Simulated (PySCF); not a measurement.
# C2H7Al: a look at the electrons, part 3 of 3

For C2H7Al, the scripts below analyse its density (charges, bond critical points, surface potential), see where an electron leaves and enters and measure its response to a uniform field.

PySCF 2.14.0; Gaussian basis, gas phase.

## Step 5: Response to an electric field (PBE0/def2-tzvp)

Input file input.py:

```python
import numpy as np
from pyscf import gto, scf, dft
from pyscf.scf import atom_ks, atom_hf
from scipy.linalg import block_diag

def solve(mol, dm0=None, hcore=None):
    mf = (dft.UKS if mol.spin else dft.RKS)(mol, xc='pbe0')
    mf.grids.level = 3
    mf = mf.density_fit(auxbasis='def2-universal-jkfit')
    mf.conv_tol, mf.max_cycle = 1e-8, 80
    if hcore is not None:
        mf.get_hcore = lambda *args: hcore
    mf.kernel(dm0)
    if not mf.converged:
        mf = mf.newton().run(mf.mo_coeff, mf.mo_occ, max_cycle=30)
    assert mf.converged, 'SCF not converged'
    return mf

mol = gto.M(atom='''
C     -1.79270     0.39394     0.00012
Al    -0.00002    -0.46947    -0.00032
C      1.79286     0.39377     0.00016
H     -2.58809    -0.36198     0.00005
H     -1.96832     1.03089     0.87504
H     -1.96814     1.03167    -0.87445
H     -0.00151    -2.02320     0.00130
H      2.58818    -0.36222    -0.00017
H      1.96854     1.03119    -0.87441
H      1.96868     1.03041     0.87509
''', basis='def2-tzvp', charge=0, spin=0, verbose=4)
field = np.array([0.004, 0.0, 0.0])  # atomic units
mol.set_common_orig(mol.atom_charges() @ mol.atom_coords() / mol.atom_charges().sum())
mf = solve(mol)
out = dict(dm0=mf.make_rdm1(), d0=mf.dip_moment(unit='AU'), e0=mf.e_tot)
for name, sign in (('p', 1), ('m', -1)):
    h = mf.get_hcore() + sign * np.einsum('x,xij->ij', field, mol.intor('int1e_r'))
    mi = solve(mol, mf.make_rdm1(), h)
    out.update({'dm' + name: mi.make_rdm1(), 'd' + name: mi.dip_moment(unit='AU'), 'e' + name: mi.e_tot})
# spherically averaged free atoms, for the promolecule
atm = atom_ks.get_atm_nrks(mol, xc='pbe0')
pro = block_diag(*[(atm[a[0]][2] * atm[a[0]][3]) @ atm[a[0]][2].T for a in mol._atom])
np.savez('result.npz', pro=pro, **out)
```

Command:

```sh
$ OMP_NUM_THREADS=1 python input.py
```

Output:

```text
[ENV] PYSCF_TMPDIR <dir>
[ENV] PYSCF_MAX_MEMORY 2200
[INPUT] verbose = 4
[INPUT] num. atoms = 10
[INPUT] num. electrons = 32
[INPUT] charge = 0
[INPUT] spin (= nelec alpha-beta = 2S) = 0
[INPUT] symmetry False subgroup None
[INPUT] Mole.unit = angstrom
[INPUT] Symbol           X                Y                Z      unit          X                Y                Z       unit  Magmom
[INPUT]  1 C     -1.792700000000   0.393940000000   0.000120000000 AA   -3.387712023508   0.744438709511   0.000226767135 Bohr   0.0
[INPUT]  2 Al    -0.000020000000  -0.469470000000  -0.000320000000 AA   -0.000037794522  -0.887169723700  -0.000604712360 Bohr   0.0
[INPUT]  3 C      1.792860000000   0.393770000000   0.000160000000 AA    3.388014379688   0.744117456070   0.000302356180 Bohr   0.0
[INPUT]  4 H     -2.588090000000  -0.361980000000   0.000050000000 AA   -4.890781285726  -0.684043062570   0.000094486306 Bohr   0.0
[INPUT]  5 H     -1.968320000000   1.030890000000   0.875040000000 AA   -3.719585725504   1.948099764553   1.653585948039 Bohr   0.0
[INPUT]  6 H     -1.968140000000   1.031670000000  -0.874450000000 AA   -3.719245574801   1.949573750930  -1.652471009626 Bohr   0.0
[INPUT]  7 H     -0.001510000000  -2.023200000000   0.001300000000 AA   -0.002853486448  -3.823293895220   0.002456643962 Bohr   0.0
[INPUT]  8 H      2.588180000000  -0.362220000000  -0.000170000000 AA    4.890951361077  -0.684496596840  -0.000321253441 Bohr   0.0
[INPUT]  9 H      1.968540000000   1.031190000000  -0.874410000000 AA    3.720001465251   1.948666682390  -1.652395420581 Bohr   0.0
[INPUT] 10 H      1.968680000000   1.030410000000   0.875090000000 AA    3.720266026909   1.947192696013   1.653680434346 Bohr   0.0

nuclear repulsion = 94.9489727699023
number of shells = 63
number of NR pGTOs = 211
number of NR cGTOs = 141
basis = def2-tzvp
ecp = {}

******** <class 'pyscf.df.df_jk.DFRKS'> ********
method = DFRKS
initial guess = minao
damping factor = 0
level_shift factor = 0
DIIS = <class 'pyscf.scf.diis.CDIIS'>
diis_start_cycle = 1
diis_space = 8
diis_damp = 0
SCF conv_tol = 1e-08
SCF conv_tol_grad = None
SCF max_cycles = 80
direct_scf = False
XC library pyscf.dft.libxc version 7.0.0
    S. Lehtola, C. Steigemann, M. J.T. Oliveira, and M. A.L. Marques.,  SoftwareX 7, 1–5 (2018)
XC functionals = pbe0
    C. Adamo and V. Barone.,  J. Chem. Phys. 110, 6158 (1999)
    M. Ernzerhof and G. E. Scuseria.,  J. Chem. Phys. 110, 5029 (1999)
radial grids:
    Treutler-Ahlrichs [JCP 102, 346 (1995); DOI:10.1063/1.469408] (M4) radial grids

becke partition: Becke, JCP 88, 2547 (1988); DOI:10.1063/1.454033
pruning grids: <function nwchem_prune at 0xfb0fb33fb100>
grids dens level: 3
symmetrized grids: False
atomic radii adjust function: <function treutler_atomic_radii_adjust at 0xfb0fb33fb060>
small_rho_cutoff = 0
Set gradient conv threshold to 0.0001
Initial guess from minao.
tot grids = 116072
******** <class 'pyscf.df.df.DF'> ********
auxbasis = def2-universal-jkfit
init E= -322.42632040515
  HOMO = -0.328392906700601  LUMO = -0.0722320606073055  gap/eV = 6.97049
cycle= 1 E= -322.603852783685  delta_E= -0.178  |g|= 0.496  |ddm|=  2.1
  HOMO = -0.215806732450808  LUMO = -0.0223977344654607  gap/eV = 5.26293
cycle= 2 E= -322.58273388217  delta_E= 0.0211  |g|= 0.565  |ddm|= 0.752
  HOMO = -0.284557955668635  LUMO = -0.0344812814065492  gap/eV = 6.80493
cycle= 3 E= -322.667280908964  delta_E= -0.0845  |g|= 0.0202  |ddm|= 0.413
  HOMO = -0.28724480889503  LUMO = -0.0336702574766896  gap/eV = 6.90012
cycle= 4 E= -322.66741777547  delta_E= -0.000137  |g|= 0.00665  |ddm|= 0.0307
  HOMO = -0.288085796867736  LUMO = -0.0338485965996647  gap/eV = 6.91815
cycle= 5 E= -322.66742905059  delta_E= -1.13e-05  |g|= 0.000886  |ddm|= 0.00611
  HOMO = -0.288050828408787  LUMO = -0.0337290835693658  gap/eV = 6.92045
cycle= 6 E= -322.667429287797  delta_E= -2.37e-07  |g|= 0.000155  |ddm|= 0.00112
  HOMO = -0.288073826400485  LUMO = -0.03375605049321  gap/eV = 6.92034
cycle= 7 E= -322.667429296506  delta_E= -8.71e-09  |g|= 3.5e-05  |ddm|= 0.000196
  HOMO = -0.288063079881175  LUMO = -0.0337453822912082  gap/eV = 6.92034
Extra cycle  E= -322.667429296722  delta_E= -2.16e-10  |g|= 2.54e-05  |ddm|= 6.23e-05
converged SCF energy = -322.667429296722
Dipole moment(X, Y, Z, A.U.):  0.00112,  0.30180, -0.00136

******** <class 'pyscf.df.df_jk.DFRKS'> ********
method = DFRKS
initial guess = minao
damping factor = 0
level_shift factor = 0
DIIS = <class 'pyscf.scf.diis.CDIIS'>
diis_start_cycle = 1
diis_space = 8
diis_damp = 0
SCF conv_tol = 1e-08
SCF conv_tol_grad = None
SCF max_cycles = 80
direct_scf = False
XC library pyscf.dft.libxc version 7.0.0
    S. Lehtola, C. Steigemann, M. J.T. Oliveira, and M. A.L. Marques.,  SoftwareX 7, 1–5 (2018)
XC functionals = pbe0
    C. Adamo and V. Barone.,  J. Chem. Phys. 110, 6158 (1999)
    M. Ernzerhof and G. E. Scuseria.,  J. Chem. Phys. 110, 5029 (1999)
radial grids:
    Treutler-Ahlrichs [JCP 102, 346 (1995); DOI:10.1063/1.469408] (M4) radial grids

becke partition: Becke, JCP 88, 2547 (1988); DOI:10.1063/1.454033
pruning grids: <function nwchem_prune at 0xfb0fb33fb100>
grids dens level: 3
symmetrized grids: False
atomic radii adjust function: <function treutler_atomic_radii_adjust at 0xfb0fb33fb060>
small_rho_cutoff = 0
Overwritten attributes  get_hcore  of <class 'pyscf.df.df_jk.DFRKS'>
Set gradient conv threshold to 0.0001
tot grids = 116072
******** <class 'pyscf.df.df.DF'> ********
auxbasis = def2-universal-jkfit
init E= -322.667433776982
  HOMO = -0.28139954238621  LUMO = -0.0339416938423263  gap/eV = 6.73367
cycle= 1 E= -322.667893165053  delta_E= -0.000459  |g|= 0.0108  |ddm|= 0.0796
  HOMO = -0.284239678905084  LUMO = -0.0338723278510429  gap/eV = 6.81284
cycle= 2 E= -322.667910916192  delta_E= -1.78e-05  |g|= 0.00953  |ddm|= 0.0197
  HOMO = -0.283212728152972  LUMO = -0.0338982218092525  gap/eV = 6.78419
cycle= 3 E= -322.66793598347  delta_E= -2.51e-05  |g|= 0.00235  |ddm|= 0.00784
  HOMO = -0.283373820792642  LUMO = -0.033895953753575  gap/eV = 6.78864
cycle= 4 E= -322.667937358158  delta_E= -1.37e-06  |g|= 0.000231  |ddm|= 0.00162
  HOMO = -0.28334575796172  LUMO = -0.0338957451495254  gap/eV = 6.78788
cycle= 5 E= -322.667937374784  delta_E= -1.66e-08  |g|= 3.23e-05  |ddm|= 0.000269
  HOMO = -0.283350143610185  LUMO = -0.0338959511585806  gap/eV = 6.78799
cycle= 6 E= -322.667937375111  delta_E= -3.27e-10  |g|= 1.13e-05  |ddm|= 5.48e-05
  HOMO = -0.283352408453371  LUMO = -0.0338960215834589  gap/eV = 6.78805
Extra cycle  E= -322.667937375106  delta_E= 4.89e-12  |g|= 1.24e-05  |ddm|= 1.65e-05
converged SCF energy = -322.667937375106
Dipole moment(X, Y, Z, A.U.):  0.25298,  0.30207, -0.00136

******** <class 'pyscf.df.df_jk.DFRKS'> ********
method = DFRKS
initial guess = minao
damping factor = 0
level_shift factor = 0
DIIS = <class 'pyscf.scf.diis.CDIIS'>
diis_start_cycle = 1
diis_space = 8
diis_damp = 0
SCF conv_tol = 1e-08
SCF conv_tol_grad = None
SCF max_cycles = 80
direct_scf = False
XC library pyscf.dft.libxc version 7.0.0
    S. Lehtola, C. Steigemann, M. J.T. Oliveira, and M. A.L. Marques.,  SoftwareX 7, 1–5 (2018)
XC functionals = pbe0
    C. Adamo and V. Barone.,  J. Chem. Phys. 110, 6158 (1999)
    M. Ernzerhof and G. E. Scuseria.,  J. Chem. Phys. 110, 5029 (1999)
radial grids:
    Treutler-Ahlrichs [JCP 102, 346 (1995); DOI:10.1063/1.469408] (M4) radial grids

becke partition: Becke, JCP 88, 2547 (1988); DOI:10.1063/1.454033
pruning grids: <function nwchem_prune at 0xfb0fb33fb100>
grids dens level: 3
symmetrized grids: False
atomic radii adjust function: <function treutler_atomic_radii_adjust at 0xfb0fb33fb060>
small_rho_cutoff = 0
Set gradient conv threshold to 0.0001
tot grids = 116072
******** <class 'pyscf.df.df.DF'> ********
auxbasis = def2-universal-jkfit
init E= -322.667424816462
  HOMO = -0.281313287518674  LUMO = -0.0339417849259931  gap/eV = 6.73132
cycle= 1 E= -322.667884234118  delta_E= -0.000459  |g|= 0.0108  |ddm|= 0.0796
  HOMO = -0.284151233881419  LUMO = -0.0338714349422418  gap/eV = 6.81046
cycle= 2 E= -322.667902035289  delta_E= -1.78e-05  |g|= 0.0095  |ddm|= 0.0196
  HOMO = -0.283125662654427  LUMO = -0.0338975750584964  gap/eV = 6.78184
cycle= 3 E= -322.667926985301  delta_E= -2.5e-05  |g|= 0.00235  |ddm|= 0.00782
  HOMO = -0.283287090576169  LUMO = -0.0338953992144084  gap/eV = 6.78629
cycle= 4 E= -322.667928360757  delta_E= -1.38e-06  |g|= 0.000231  |ddm|= 0.00162
  HOMO = -0.283258918911818  LUMO = -0.0338951443013293  gap/eV = 6.78553
cycle= 5 E= -322.667928377417  delta_E= -1.67e-08  |g|= 3.23e-05  |ddm|= 0.000269
  HOMO = -0.283263355770091  LUMO = -0.0338953795323569  gap/eV = 6.78565
cycle= 6 E= -322.667928377745  delta_E= -3.28e-10  |g|= 1.13e-05  |ddm|= 5.48e-05
  HOMO = -0.283265585949379  LUMO = -0.0338954301068561  gap/eV = 6.78571
Extra cycle  E= -322.66792837774  delta_E= 5e-12  |g|= 1.23e-05  |ddm|= 1.64e-05
converged SCF energy = -322.66792837774
Dipole moment(X, Y, Z, A.U.): -0.25073,  0.30204, -0.00136
Spherically averaged atomic KS for {'Al', 'C', 'H'}

******** <class 'pyscf.scf.atom_ks.AtomSphAverageRKS'> ********
method = AtomSphAverageRKS
initial guess = vsap
damping factor = 0
level_shift factor = 0
diis_start_cycle = 1
diis_space = 12
SCF conv_tol = 1e-09
SCF conv_tol_grad = None
SCF max_cycles = 50
direct_scf = True
direct_scf_tol = 1e-13
XC library pyscf.dft.libxc version 7.0.0
    S. Lehtola, C. Steigemann, M. J.T. Oliveira, and M. A.L. Marques.,  SoftwareX 7, 1–5 (2018)
XC functionals = pbe0
    C. Adamo and V. Barone.,  J. Chem. Phys. 110, 6158 (1999)
    M. Ernzerhof and G. E. Scuseria.,  J. Chem. Phys. 110, 5029 (1999)
radial grids:
    Treutler-Ahlrichs [JCP 102, 346 (1995); DOI:10.1063/1.469408] (M4) radial grids

becke partition: Becke, JCP 88, 2547 (1988); DOI:10.1063/1.454033
pruning grids: <function nwchem_prune at 0xfb0fb33fb100>
grids dens level: 3
symmetrized grids: False
atomic radii adjust function: <function treutler_atomic_radii_adjust at 0xfb0fb33fb060>
User specified grid scheme (100, 434)
small_rho_cutoff = 0
Set gradient conv threshold to 3.16228e-05
tot grids = 24752
init E= 57.3146872446071
cycle= 1 E= 57.2845442436458  delta_E= -0.0301  |g|=    0  |ddm|= 0.594
cycle= 2 E= 57.2763403154718  delta_E= -0.0082  |g|=    0  |ddm|= 0.287
cycle= 3 E= 57.270197681614  delta_E= -0.00614  |g|=    0  |ddm|= 0.145
cycle= 4 E= 57.2699464045649  delta_E= -0.000251  |g|=    0  |ddm|= 0.0495
cycle= 5 E= 57.269770168873  delta_E= -0.000176  |g|=    0  |ddm|= 0.0248
cycle= 6 E= 57.2697625938046  delta_E= -7.58e-06  |g|=    0  |ddm|= 0.00856
cycle= 7 E= 57.2697573459718  delta_E= -5.25e-06  |g|=    0  |ddm|= 0.00428
cycle= 8 E= 57.2697571179127  delta_E= -2.28e-07  |g|=    0  |ddm|= 0.00148
cycle= 9 E= 57.2697569602592  delta_E= -1.58e-07  |g|=    0  |ddm|= 0.000742
cycle= 10 E= 57.2697569533944  delta_E= -6.86e-09  |g|=    0  |ddm|= 0.000257
cycle= 11 E= 57.2697569486506  delta_E= -4.74e-09  |g|=    0  |ddm|= 0.000129
cycle= 12 E= 57.2697569483548  delta_E= -2.96e-10  |g|=    0  |ddm|= 1.56e-05
Extra cycle  E= 57.2697569483178  delta_E= -3.7e-11  |g|=    0  |ddm|= 1.89e-05
Atomic HF for atom  C  converged. SCF energy = 57.2697569483178

******** <class 'pyscf.scf.atom_ks.AtomSphAverageRKS'> ********
method = AtomSphAverageRKS
initial guess = vsap
damping factor = 0
level_shift factor = 0
diis_start_cycle = 1
diis_space = 12
SCF conv_tol = 1e-09
SCF conv_tol_grad = None
SCF max_cycles = 50
direct_scf = True
direct_scf_tol = 1e-13
XC library pyscf.dft.libxc version 7.0.0
    S. Lehtola, C. Steigemann, M. J.T. Oliveira, and M. A.L. Marques.,  SoftwareX 7, 1–5 (2018)
XC functionals = pbe0
    C. Adamo and V. Barone.,  J. Chem. Phys. 110, 6158 (1999)
    M. Ernzerhof and G. E. Scuseria.,  J. Chem. Phys. 110, 5029 (1999)
radial grids:
    Treutler-Ahlrichs [JCP 102, 346 (1995); DOI:10.1063/1.469408] (M4) radial grids

becke partition: Becke, JCP 88, 2547 (1988); DOI:10.1063/1.454033
pruning grids: <function nwchem_prune at 0xfb0fb33fb100>
grids dens level: 3
symmetrized grids: False
atomic radii adjust function: <function treutler_atomic_radii_adjust at 0xfb0fb33fb060>
User specified grid scheme (100, 434)
small_rho_cutoff = 0
Set gradient conv threshold to 3.16228e-05
tot grids = 24008
init E= -147.259916135055
cycle= 1 E= -147.264598673292  delta_E= -0.00468  |g|=    0  |ddm|= 0.112
cycle= 2 E= -147.264981276041  delta_E= -0.000383  |g|=    0  |ddm|= 0.033
cycle= 3 E= -147.265088567391  delta_E= -0.000107  |g|=    0  |ddm|= 0.0225
cycle= 4 E= -147.265112627265  delta_E= -2.41e-05  |g|=    0  |ddm|= 0.0131
cycle= 5 E= -147.265120155261  delta_E= -7.53e-06  |g|=    0  |ddm|= 0.00684
cycle= 6 E= -147.265121474143  delta_E= -1.32e-06  |g|=    0  |ddm|= 0.00331
cycle= 7 E= -147.265121910501  delta_E= -4.36e-07  |g|=    0  |ddm|= 0.00166
cycle= 8 E= -147.26512198107  delta_E= -7.06e-08  |g|=    0  |ddm|= 0.000771
cycle= 9 E= -147.265122004417  delta_E= -2.33e-08  |g|=    0  |ddm|= 0.000386
cycle= 10 E= -147.265122008192  delta_E= -3.78e-09  |g|=    0  |ddm|= 0.000178
cycle= 11 E= -147.265122009689  delta_E= -1.5e-09  |g|=    0  |ddm|= 5.29e-05
cycle= 12 E= -147.265122009722  delta_E= -3.26e-11  |g|=    0  |ddm|= 6.61e-06
Extra cycle  E= -147.265122009725  delta_E= -2.5e-12  |g|=    0  |ddm|= 4.46e-06
Atomic HF for atom  Al  converged. SCF energy = -147.265122009725

******** <class 'pyscf.scf.atom_ks.AtomSphAverageRKS'> ********
method = AtomSphAverageRKS
initial guess = vsap
damping factor = 0
level_shift factor = 0
diis_start_cycle = 1
diis_space = 12
SCF conv_tol = 1e-09
SCF conv_tol_grad = None
SCF max_cycles = 50
direct_scf = True
direct_scf_tol = 1e-13
XC library pyscf.dft.libxc version 7.0.0
    S. Lehtola, C. Steigemann, M. J.T. Oliveira, and M. A.L. Marques.,  SoftwareX 7, 1–5 (2018)
XC functionals = pbe0
    C. Adamo and V. Barone.,  J. Chem. Phys. 110, 6158 (1999)
    M. Ernzerhof and G. E. Scuseria.,  J. Chem. Phys. 110, 5029 (1999)
radial grids:
    Treutler-Ahlrichs [JCP 102, 346 (1995); DOI:10.1063/1.469408] (M4) radial grids

becke partition: Becke, JCP 88, 2547 (1988); DOI:10.1063/1.454033
pruning grids: <function nwchem_prune at 0xfb0fb33fb100>
grids dens level: 3
symmetrized grids: False
atomic radii adjust function: <function treutler_atomic_radii_adjust at 0xfb0fb33fb060>
User specified grid scheme (100, 434)
small_rho_cutoff = 0
Set gradient conv threshold to 3.16228e-05
tot grids = 26240
init E= 94.5242497681558
cycle= 1 E= 94.5135745989077  delta_E= -0.0107  |g|=    0  |ddm|= 0.281
cycle= 2 E= 94.5135166018992  delta_E= -5.8e-05  |g|=    0  |ddm|= 0.0157
cycle= 3 E= 94.5135161601515  delta_E= -4.42e-07  |g|=    0  |ddm|= 0.00174
cycle= 4 E= 94.51351615688  delta_E= -3.27e-09  |g|=    0  |ddm|= 0.000124
cycle= 5 E= 94.5135161568606  delta_E= -1.94e-11  |g|=    0  |ddm|= 6.32e-06
Extra cycle  E= 94.5135161568555  delta_E= -5.06e-12  |g|=    0  |ddm|= 5.82e-06
Atomic HF for atom  H  converged. SCF energy = 94.5135161568555
```

Run time: 30 s. Hardware: 1 thread of Arm Neoverse V1, shared host; peak memory 0.59 GiB.

## Step 6: Post-processing

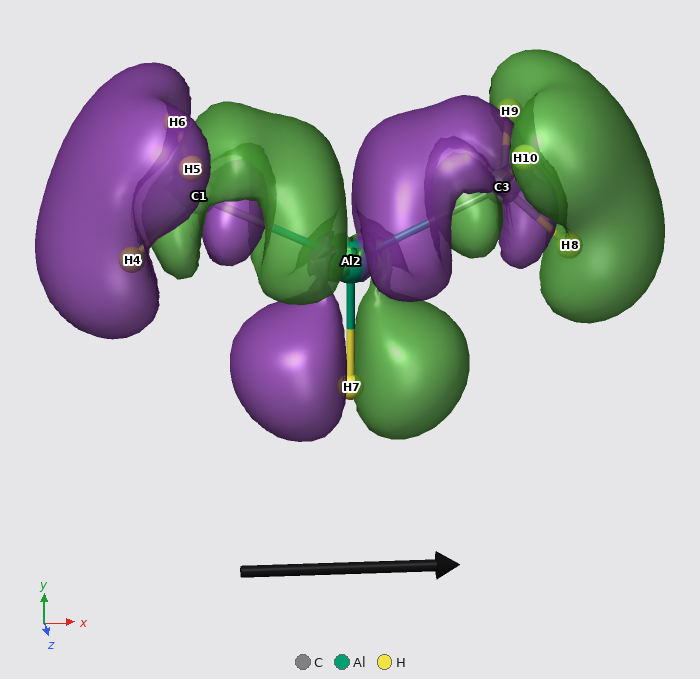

Change of the electron density in a uniform field of 0.21 V/Å along +x (arrow), surfaces at ±0.001 e/Å³ (purple: gain, green: loss).

What dipole is induced, and what polarisability does it imply?

The induced dipole is 0.64 D (along the field); α along this axis, from the fields in both directions, is 63 bohr³ (9.3 Å³).

Which atoms gain and lose the most charge?

Electrons gather most on H4 (Hirshfeld charge changes by −0.009 e) and leave H8 most (+0.009 e); 0.054 electrons are displaced in all.

## Step 7: Results

This closing draws on all 3 parts.

| quantity | value |
| --- | --- |
| dipole moment (PBE0/def2-tzvp) | 0.77 D |
| HOMO, LUMO (PBE0/def2-tzvp) | -7.84, -0.92 eV |
| polarisability along the field (PBE0/def2-tzvp) | 63.0 bohr³ |

In words: At PBE0/def2-tzvp: The highest Hirshfeld charge is on Al2 (+0.55 e), the lowest on C1 and C3 (−0.28 e). All values hold at the given geometry, in the gas phase.
